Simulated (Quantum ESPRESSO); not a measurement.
# Angle-resolved view of monolayer T-GeI2, part 4 of 6

Aim: the bands that angle-resolved photoemission would see on monolayer T-GeI2, and the vacuum level.

Quantum ESPRESSO 7.5; DFT, PBEsol, plane waves, ultrasoft GBRV pseudopotentials, scalar-relativistic (the session's first sound run).

So far, gap on the k-mesh (eV): step 2 (the crystal that the slab is cut from) 1.77.

## (6) Bands by layer

The bands are solved at chosen points on the fixed potential, and their plane-wave coefficients give each state's share by layer.

Input file bands.in:

```
&control
  calculation = 'bands'
  prefix = 'pes'
  outdir = './tmp'
  pseudo_dir = './pp'
  verbosity = 'high'
/
&system
  ibrav = 0
  nat = 3
  ntyp = 2
  ecutwfc = 40.0
  ecutrho = 200.0
  occupations = 'smearing'
  nbnd = 22
  smearing = 'fd'
  degauss = 0.00147
/
&electrons
  conv_thr = 1.8e-08
  mixing_beta = 0.3
  electron_maxstep = 120
  mixing_mode = 'local-TF'
  diago_full_acc = .true.
/
ATOMIC_SPECIES
I 126.9045 i_pbesol_v1.uspp.F.UPF
Ge 72.6300 ge_pbesol_v1.4.uspp.F.UPF
CELL_PARAMETERS angstrom
 4.130000040 0.000000000 0.000000000
 -2.065000020 3.576683280 0.000000000
 0.000000000 0.000000000 18.394999510
ATOMIC_POSITIONS crystal
I 0.333333330 0.666666670 0.595150500
Ge 0.000000000 0.000000000 0.500000000
I 0.666666670 0.333333330 0.404849500
K_POINTS crystal
48
 0.33333333 0.33333333 0.00000000 1
 0.31666667 0.31666667 0.00000000 1
 0.30000000 0.30000000 0.00000000 1
 0.28333333 0.28333333 0.00000000 1
 0.26666667 0.26666667 0.00000000 1
 0.25000000 0.25000000 0.00000000 1
 ! [... 40 more points ...]
 0.36666667 0.26666667 0.00000000 1
 0.35000000 0.30000000 0.00000000 1
```

Started as:

```
OMP_NUM_THREADS=1 mpirun -n 4 pw.x -nk 4 -in bands.in > bands.out
```

Output:

```text
[banner, memory and clock lines left out]
Program PWSCF v.7.5 starts

          URL

     Atomic positions and unit cell read from directory:
     ./tmp/pes.save/

     Message from routine setup:
     using ibrav=0 with symmetry is DISCOURAGED, use correct ibrav instead

     G-vector sticks info

     bravais-lattice index     =            0
     lattice parameter (alat)  =       7.8046  a.u.
     unit-cell volume          =    1833.6942 (a.u.)^3
     number of atoms/cell      =            3
     number of atomic types    =            2
     number of electrons       =        28.00
     number of Kohn-Sham states=           22
     kinetic-energy cutoff     =      40.0000  Ry
     charge density cutoff     =     200.0000  Ry
     Exchange-correlation= SLA  PW   PSX  PSC
                           (   1   4  10   8   0   0   0)

     celldm(1)=   7.804569  celldm(2)=   0.000000  celldm(3)=   0.000000
     celldm(4)=   0.000000  celldm(5)=   0.000000  celldm(6)=   0.000000

     crystal axes: (cart. coord. in units of alat)
               a(1) = (   1.000000   0.000000   0.000000 )
               a(2) = (  -0.500000   0.866025   0.000000 )
               a(3) = (   0.000000   0.000000   4.453995 )

     reciprocal axes: (cart. coord. in units 2 pi/alat)
               b(1) = (  1.000000  0.577351 -0.000000 )
               b(2) = (  0.000000  1.154701  0.000000 )
               b(3) = (  0.000000 -0.000000  0.224518 )

     PseudoPot. # 1 for I  read from file:
     ./pp/i_pbesol_v1.uspp.F.UPF
     Pseudo is Ultrasoft + core correction, Zval =  7.0
     Generated by new atomic code, or converted to UPF format
     Using radial grid of  893 points,  6 beta functions with:
                l(1) =   0
                l(2) =   0
                l(3) =   1
                l(4) =   1
                l(5) =   2
                l(6) =   2
     Q(r) pseudized with  8 coefficients,  rinner =    1.500   1.500   1.500
                                                       1.500   1.500

     PseudoPot. # 2 for Ge read from file:
     ./pp/ge_pbesol_v1.4.uspp.F.UPF
     Pseudo is Ultrasoft + core correction, Zval = 14.0
     Generated by new atomic code, or converted to UPF format
     Using radial grid of  873 points,  6 beta functions with:
                l(1) =   0
                l(2) =   0
                l(3) =   1
                l(4) =   1
                l(5) =   2
                l(6) =   2
     Q(r) pseudized with  8 coefficients,  rinner =    1.400   1.400   1.400
                                                       1.400   1.400

     atomic species   valence    mass     pseudopotential
     I                 7.00   126.90450     I ( 1.00)
     Ge               14.00    72.63000     Ge( 1.00)

     12 Sym. Ops., with inversion, found

                                    s                        frac. trans.

      isym =  1     identity

 cryst.   s( 1) = (     1          0          0      )
                  (     0          1          0      )
                  (     0          0          1      )

 cart.    s( 1) = (  1.0000000 -0.0000000  0.0000000 )
                  (  0.0000000  1.0000000  0.0000000 )
                  (  0.0000000  0.0000000  1.0000000 )

      isym =  2     180 deg rotation - cart. axis [1,0,0]

 cryst.   s( 2) = (     1          0          0      )
                  (    -1         -1          0      )
                  (     0          0         -1      )

 cart.    s( 2) = (  1.0000000  0.0000000  0.0000000 )
                  (  0.0000000 -1.0000000  0.0000000 )
                  (  0.0000000  0.0000000 -1.0000000 )

      isym =  3     120 deg rotation - cryst. axis [0,0,1]

 cryst.   s( 3) = (     0          1          0      )
                  (    -1         -1          0      )
                  (     0          0          1      )

 cart.    s( 3) = ( -0.5000000 -0.8660258  0.0000000 )
                  (  0.8660250 -0.5000000  0.0000000 )
                  (  0.0000000  0.0000000  1.0000000 )

      isym =  4     120 deg rotation - cryst. axis [0,0,-1]

 cryst.   s( 4) = (    -1         -1          0      )
                  (     1          0          0      )
                  (     0          0          1      )

 cart.    s( 4) = ( -0.5000000  0.8660258  0.0000000 )
                  ( -0.8660250 -0.5000000  0.0000000 )
                  (  0.0000000  0.0000000  1.0000000 )

      isym =  5     180 deg rotation - cryst. axis [0,1,0]

 cryst.   s( 5) = (    -1         -1          0      )
[...]
cart.    s( 5) = ( -0.5000000 -0.8660258  0.0000000 )
[...]
isym =  6     180 deg rotation - cryst. axis [1,1,0]

 cryst.   s( 6) = (     0          1          0      )
[...]
cart.    s( 6) = ( -0.5000000  0.8660258  0.0000000 )
[...]
isym =  7     inversion

 cryst.   s( 7) = (    -1          0          0      )
[...]
cart.    s( 7) = ( -1.0000000  0.0000000  0.0000000 )
[...]
isym =  8     inv. 180 deg rotation - cart. axis [1,0,0]

 cryst.   s( 8) = (    -1          0          0      )
[...]
cart.    s( 8) = ( -1.0000000 -0.0000000  0.0000000 )
[...]
isym =  9     inv. 120 deg rotation - cryst. axis [0,0,1]

 cryst.   s( 9) = (     0         -1          0      )
[...]
cart.    s( 9) = (  0.5000000  0.8660258  0.0000000 )
[...]
isym = 10     inv. 120 deg rotation - cryst. axis [0,0,-1]

 cryst.   s(10) = (     1          1          0      )
[...]
cart.    s(10) = (  0.5000000 -0.8660258  0.0000000 )
[...]
isym = 11     inv. 180 deg rotation - cryst. axis [0,1,0]

 cryst.   s(11) = (     1          1          0      )
                  (     0         -1          0      )
                  (     0          0          1      )

 cart.    s(11) = (  0.5000000  0.8660258  0.0000000 )
                  (  0.8660250 -0.5000000  0.0000000 )
                  (  0.0000000  0.0000000  1.0000000 )

      isym = 12     inv. 180 deg rotation - cryst. axis [1,1,0]

 cryst.   s(12) = (     0         -1          0      )
                  (    -1          0          0      )
                  (     0          0          1      )

 cart.    s(12) = (  0.5000000 -0.8660258  0.0000000 )
                  ( -0.8660250 -0.5000000  0.0000000 )
                  (  0.0000000  0.0000000  1.0000000 )

   Cartesian axes

     site n.     atom                  positions (alat units)
         1        I      tau(   1) = (  -0.0000000   0.5773500   2.6507973  )
[...]
k(   14) = (   0.1166667   0.2020727   0.0000000), wk =   0.0416667
        k(   15) = (   0.1000000   0.1732052   0.0000000), wk =   0.0416667
        k(   16) = (   0.0833333   0.1443376   0.0000000), wk =   0.0416667
[...]
cryst. coord.
[...]
k(   41) = (   0.4666667   0.0666667   0.0000000), wk =   0.0416667
        k(   42) = (   0.4500000   0.1000000   0.0000000), wk =   0.0416667
        k(   43) = (   0.4333333   0.1333333   0.0000000), wk =   0.0416667
        k(   44) = (   0.4166667   0.1666667   0.0000000), wk =   0.0416667
        k(   45) = (   0.4000000   0.2000000   0.0000000), wk =   0.0416667
        k(   46) = (   0.3833333   0.2333333   0.0000000), wk =   0.0416667
        k(   47) = (   0.3666667   0.2666667   0.0000000), wk =   0.0416667
        k(   48) = (   0.3500000   0.3000000   0.0000000), wk =   0.0416667

     Dense  grid:    87763 G-vectors     FFT dimensions: (  36,  36, 160)

     Smooth grid:    62731 G-vectors     FFT dimensions: (  32,  32, 144)

     Dynamical RAM for                 wfc:       2.63 MB

     Dynamical RAM for     wfc (w. buffer):       2.63 MB

     Dynamical RAM for           str. fact:       2.68 MB

     Dynamical RAM for           local pot:       0.00 MB

     Dynamical RAM for          nlocal pot:       6.46 MB

     Dynamical RAM for                qrad:       2.27 MB

     Dynamical RAM for          rho,v,vnew:       8.76 MB

     Dynamical RAM for           G-vectors:       5.50 MB

     Dynamical RAM for          h,s,v(r/c):       0.09 MB

     Dynamical RAM for          <psi|beta>:       0.02 MB

     Dynamical RAM for                 psi:       5.26 MB

     Dynamical RAM for                hpsi:       5.26 MB

     Dynamical RAM for                spsi:       5.26 MB

     Dynamical RAM for      wfcinit/wfcrot:       5.27 MB

     Dynamical RAM for           addusdens:      63.94 MB

     Check: negative core charge=   -0.000002

     The potential is recalculated from file :
     ./tmp/pes.save/charge-density

     negative rho (up, down):  7.084E-05 0.000E+00
     Starting wfcs are   17 randomized atomic wfcs +    5 random wfcs

     Band Structure Calculation
     Davidson diagonalization with overlap

     Computing kpt #:     1  of    12 on this pool

     Computing kpt #:     2  of    12 on this pool

     Computing kpt #:     3  of    12 on this pool

     Computing kpt #:     4  of    12 on this pool

     Computing kpt #:     5  of    12 on this pool

     Computing kpt #:     6  of    12 on this pool

     Computing kpt #:     7  of    12 on this pool

     Computing kpt #:     8  of    12 on this pool

     Computing kpt #:     9  of    12 on this pool

     Computing kpt #:    10  of    12 on this pool

     Computing kpt #:    11  of    12 on this pool

     Computing kpt #:    12  of    12 on this pool

     ethr =  6.43E-11,  avg # of iterations = 56.5

     End of band structure calculation

          k = 0.3333 0.5774 0.0000 (  7872 PWs)   bands (ev):

   -26.0199 -26.0199 -26.0111 -26.0109 -26.0109 -13.7446 -13.7446  -9.5969
    -5.5249  -5.5249  -5.2815  -3.5137  -3.5137  -2.2650   1.6561   1.6561
     2.2498   5.2739   5.7457   5.7457   5.9511   6.3214

          k = 0.3167 0.5485 0.0000 (  7866 PWs)   bands (ev):

   -26.0202 -26.0196 -26.0112 -26.0111 -26.0107 -13.7685 -13.7283  -9.5918
    -5.5575  -5.5228  -5.2211  -3.5716  -3.4593  -2.2594   1.5682   1.7381
     2.2402   5.1790   5.5030   5.8452   5.9738   6.3882

          k = 0.3000 0.5196 0.0000 (  7854 PWs)   bands (ev):

   -26.0205 -26.0194 -26.0113 -26.0113 -26.0104 -13.8040 -13.7171  -9.5747
    -5.6195  -5.4938  -5.0980  -3.6400  -3.4005  -2.2414   1.4726   1.8171
     2.2150   5.0310   5.2304   5.7098   5.9847   6.4464

          k = 0.2833 0.4907 0.0000 (  7868 PWs)   bands (ev):

   -26.0207 -26.0191 -26.0115 -26.0114 -26.0102 -13.8515 -13.7121  -9.5438
    -5.6653  -5.4428  -4.9550  -3.7090  -3.3423  -2.2116   1.3789   1.8850
     2.1771   4.8915   4.9697   5.5095   5.9464   6.3744

          k = 0.2667 0.4619 0.0000 (  7862 PWs)   bands (ev):

   -26.0208 -26.0189 -26.0116 -26.0115 -26.0101 -13.9105 -13.7139  -9.4982
    -5.6829  -5.3761  -4.8028  -3.7677  -3.2891  -2.1733   1.2954   1.9342
     2.1285   4.7303   4.7749   5.3003   5.8236   6.1294

          k = 0.2500 0.4330 0.0000 (  7844 PWs)   bands (ev):

   -26.0209 -26.0186 -26.0118 -26.0116 -26.0100 -13.9799 -13.7229  -9.4384
    -5.6678  -5.3004  -4.6459  -3.8047  -3.2442  -2.1299   1.2278   1.9578
     2.0716   4.5158   4.6864   5.0957   5.6328   5.9103

          k = 0.2333 0.4041 0.0000 (  7840 PWs)   bands (ev):

   -26.0209 -26.0185 -26.0119 -26.0118 -26.0100 -14.0577 -13.7391  -9.3663
    -5.6184  -5.2220  -4.4878  -3.8104  -3.2097  -2.0842   1.1782   1.9506
     2.0101   4.3283   4.6258   4.9003   5.4166   5.7211

          k = 0.2167 0.3753 0.0000 (  7850 PWs)   bands (ev):

   -26.0208 -26.0183 -26.0120 -26.0119 -26.0100 -14.1420 -13.7618  -9.2847
    -5.5342  -5.1448  -4.3321  -3.7785  -3.1862  -2.0386   1.1450   1.9098
     1.9485   4.1689   4.5767   4.7304   5.1997   5.5592

          k = 0.2000 0.3464 0.0000 (  7828 PWs)   bands (ev):

[...]
1.8918   4.0374   4.4584   4.6648   4.9947   5.4141

          k = 0.1833 0.3175 0.0000 (  7816 PWs)   bands (ev):

[...]
1.8442   3.9324   4.2840   4.6885   4.8102   5.2731

          k = 0.1667 0.2887 0.0000 (  7810 PWs)   bands (ev):

[...]
1.8054   3.8497   4.1058   4.6554   4.7453   5.1301

          k = 0.1500 0.2598 0.0000 (  7806 PWs)   bands (ev):

[...]
1.7676   3.7824   3.9340   4.5418   4.8091   4.9954

          k = 0.1333 0.2309 0.0000 (  7800 PWs)   bands (ev):

[...]
1.7153   3.7222   3.7722   4.4826   4.7776   4.9636

          k = 0.1167 0.2021 0.0000 (  7804 PWs)   bands (ev):

[...]
1.6304   3.6226   3.6644   4.4866   4.6452   5.0309

          k = 0.1000 0.1732 0.0000 (  7812 PWs)   bands (ev):

[...]
1.5023   3.4868   3.6104   4.5069   4.5536   5.0917

          k = 0.0833 0.1443 0.0000 (  7828 PWs)   bands (ev):

[...]
1.3370   3.3660   3.5630   4.3778   4.6765   5.1214

[...]
k = 0.4667 0.3464 0.0000 (  7840 PWs)   bands (ev):

[...]
1.7947   3.0458   5.6613   5.7305   5.8903   6.0895

          k = 0.4500 0.3753 0.0000 (  7842 PWs)   bands (ev):

[...]
1.8030   3.1892   5.6913   5.7706   5.9901   6.0333

          k = 0.4333 0.4041 0.0000 (  7852 PWs)   bands (ev):

[...]
1.8121   3.3873   5.7209   5.8139   5.9512   6.1132

          k = 0.4167 0.4330 0.0000 (  7856 PWs)   bands (ev):

[...]
1.8222   3.6396   5.7195   5.8547   5.9007   6.2420

          k = 0.4000 0.4619 0.0000 (  7880 PWs)   bands (ev):

   -26.0211 -26.0186 -26.0122 -26.0107 -26.0101 -13.8354 -13.7358  -9.5560
    -5.8630  -5.2110  -4.8635  -3.5490  -3.4489  -2.3009   1.4602   1.8156
     1.9563   3.9452   5.6841   5.8798   5.9197   6.3569

          k = 0.3833 0.4907 0.0000 (  7864 PWs)   bands (ev):

   -26.0208 -26.0190 -26.0119 -26.0108 -26.0103 -13.8116 -13.7288  -9.5696
    -5.7754  -5.3387  -4.9798  -3.5836  -3.4434  -2.2661   1.4740   1.8052
     2.0996   4.2997   5.6779   5.8664   5.9628   6.4293

          k = 0.3667 0.5196 0.0000 (  7864 PWs)   bands (ev):

   -26.0205 -26.0193 -26.0116 -26.0109 -26.0105 -13.7876 -13.7265  -9.5827
    -5.6792  -5.4343  -5.1065  -3.5837  -3.4498  -2.2575   1.5158   1.7770
     2.1914   4.6915   5.7212   5.7958   6.0005   6.4345

          k = 0.3500 0.5485 0.0000 (  7880 PWs)   bands (ev):

   -26.0202 -26.0196 -26.0113 -26.0109 -26.0107 -13.7648 -13.7311  -9.5928
    -5.5833  -5.4962  -5.2229  -3.5576  -3.4725  -2.2614   1.5792   1.7274
     2.2373   5.0803   5.6979   5.7878   5.9998   6.3855

     XML data file, pseudopotentials, collected wavefunctions

                                        0.00s GPU  (     701 calls)
```

Run time: 32 s. Hardware: 4 MPI ranks of Arm Neoverse V1, shared host.

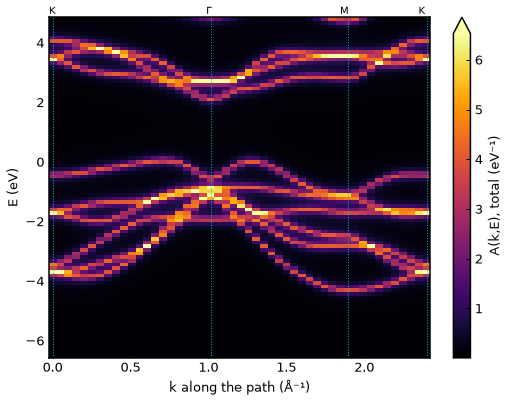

A(k,E), total over k along the path and E. Zero: valence-band maximum.

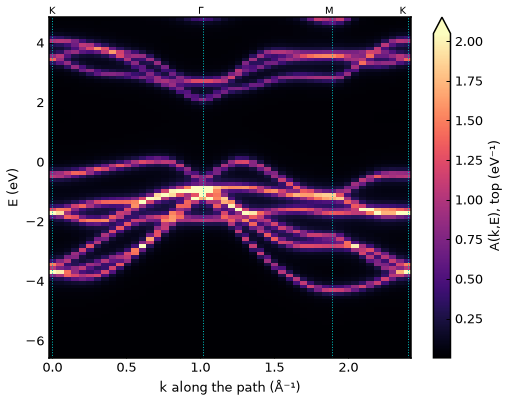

A(k,E), top over k along the path and E. Zero: valence-band maximum.

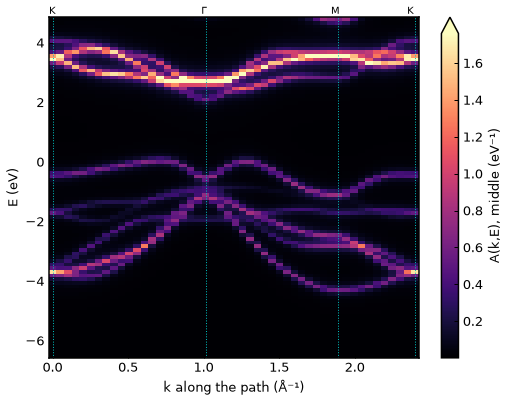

A(k,E), middle over k along the path and E. Zero: valence-band maximum.

Peaks of A(k,E) at the labelled points: for each region the eleven nearest the zero at most, each over 6 % of that point's highest, and the highest may be left out; weight and spread sum the levels within three half widths or 0.3 eV, so near peaks share levels. Peaks of the spectral function, the first 40 of 61 rows:

| point | weight on | E (eV) | A (1/eV) | weight near the peak | rms spread of levels (eV) |
| --- | --- | --- | --- | --- | --- |
| K | total | -3.7 | 8.357 | 3 | 0.115 |
| K | total | -3.46 | 4.775 | 3 | 0.115 |
| K | total | -1.7 | 7.926 | 2 | 0 |
| K | total | -0.44 | 4.015 | 1 | 0 |
| K | total | 3.48 | 8.028 | 2 | 0 |
| K | total | 4.08 | 4.075 | 1 | 0 |
| K | top | -3.7 | 2.231 | 0.863 | 0.119 |
| K | top | -3.46 | 1.551 | 0.863 | 0.119 |
| K | top | -1.7 | 2.734 | 0.69 | 0 |
| K | top | -0.44 | 1.475 | 0.368 | 0 |
| K | top | 3.48 | 1.699 | 0.422 | 0 |
| K | top | 4.08 | 1.011 | 0.249 | 0 |
| K | middle | -3.7 | 1.683 | 0.46 | 0.069 |
| K | middle | -1.7 | 0.605 | 0.152 | 0 |
| K | middle | -0.44 | 0.626 | 0.156 | 0 |
| K | middle | 3.48 | 2.905 | 0.729 | 0 |
| K | middle | 4.06 | 0.468 | 0.106 | 0 |
| Γ | total | -1.92 | 4.076 | 1 | 0 |
| Γ | total | -1.16 | 8.761 | 4 | 0.127 |
| Γ | total | -0.92 | 8.886 | 4 | 0.127 |
| Γ | total | -0.54 | 4.443 | 1 | 0 |
| Γ | total | 2.1 | 4.14 | 1 | 0 |
| Γ | total | 2.7 | 8.041 | 2 | 0 |
| Γ | total | 4.88 | 4.183 | 1 | 0 |
| Γ | top | -1.92 | 1.255 | 0.307 | 0 |
| Γ | top | -1.16 | 2.844 | 1.391 | 0.126 |
| Γ | top | -0.92 | 3.258 | 1.391 | 0.126 |
| Γ | top | -0.56 | 1.045 | 0.219 | 0 |
| Γ | top | 2.1 | 0.819 | 0.199 | 0 |
| Γ | top | 2.7 | 1.233 | 0.305 | 0 |
| Γ | top | 4.88 | 0.974 | 0.229 | 0 |
| Γ | middle | -1.92 | 0.298 | 0.072 | 0 |
| Γ | middle | -1.16 | 1.015 | 0.337 | 0.113 |
| Γ | middle | -0.92 | 0.501 | 0.337 | 0.113 |
| Γ | middle | -0.54 | 0.852 | 0.207 | 0 |
| Γ | middle | 2.1 | 0.585 | 0.131 | 0 |
| Γ | middle | 2.7 | 3.418 | 0.857 | 0 |
| M | total | -4.3 | 4.001 | 1 | 0 |
| M | total | -2.8 | 4.234 | 2 | 0.153 |
| M | total | -2.5 | 4.292 | 1 | 0 |

States with weight above 0.08 nearest the zero at K of the zone, within the window kept, -4.3 to 4.9 eV (levels that the program groups as degenerate share a row):

| E (eV) | weight, total | weight, top | weight, middle |
| --- | --- | --- | --- |
| -3.70 | 2.00 | 0.53 | 0.42 |
| -3.46 | 1.00 | 0.34 | 0.04 |
| -1.69 | 2.00 | 0.69 | 0.15 |
| -0.44 | 1.00 | 0.37 | 0.16 |
| 3.48 | 2.00 | 0.42 | 0.73 |
| 4.08 | 1.00 | 0.25 | 0.11 |

States with weight above 0.08 nearest the zero at Γ of the zone, within the window kept, -4.3 to 4.9 eV (levels that the program groups as degenerate share a row):

| E (eV) | weight, total | weight, top | weight, middle |
| --- | --- | --- | --- |
| -1.93 | 1.00 | 0.31 | 0.07 |
| -1.16 | 2.00 | 0.64 | 0.24 |
| -0.91 | 2.00 | 0.75 | 0.09 |
| -0.54 | 1.00 | 0.22 | 0.21 |
| 2.10 | 1.00 | 0.20 | 0.13 |
| 2.70 | 2.00 | 0.30 | 0.86 |
| 4.88 | 1.00 | 0.23 | 0.03 |

States with weight above 0.08 nearest the zero at M of the zone, within the window kept, -4.3 to 4.9 eV (levels that the program groups as degenerate share a row):

| E (eV) | weight, total | weight, top | weight, middle |
| --- | --- | --- | --- |
| -4.29 | 1.00 | 0.29 | 0.15 |
| -2.81 | 1.00 | 0.28 | 0.17 |
| -2.50 | 1.00 | 0.27 | 0.18 |
| -1.69 | 1.00 | 0.36 | 0.09 |
| -1.20 | 1.00 | 0.40 | 0.01 |
| -1.10 | 1.00 | 0.28 | 0.19 |
| 2.81 | 1.00 | 0.24 | 0.12 |
| 3.55 | 1.00 | 0.21 | 0.43 |
| 3.61 | 1.00 | 0.25 | 0.27 |
| 4.75 | 1.00 | 0.28 | 0.19 |

(Part 4 of 6 ends here.)

[Logs are printed without paths, hosts, clocks, repeated set-up lines and the standing remarks that a program may print on its own settings, such as how far it seeks lower states.]

[Hosts, paths, dates, database ids (printed as entryN), source tags and the programs' standing remarks are cut or masked in the printed files.]

[Maps of the electrostatic potential energy from the unnamed code leave out the sawtooth potential of an applied field or a dipole correction, so their vacuum need not be flat; work functions include it.]
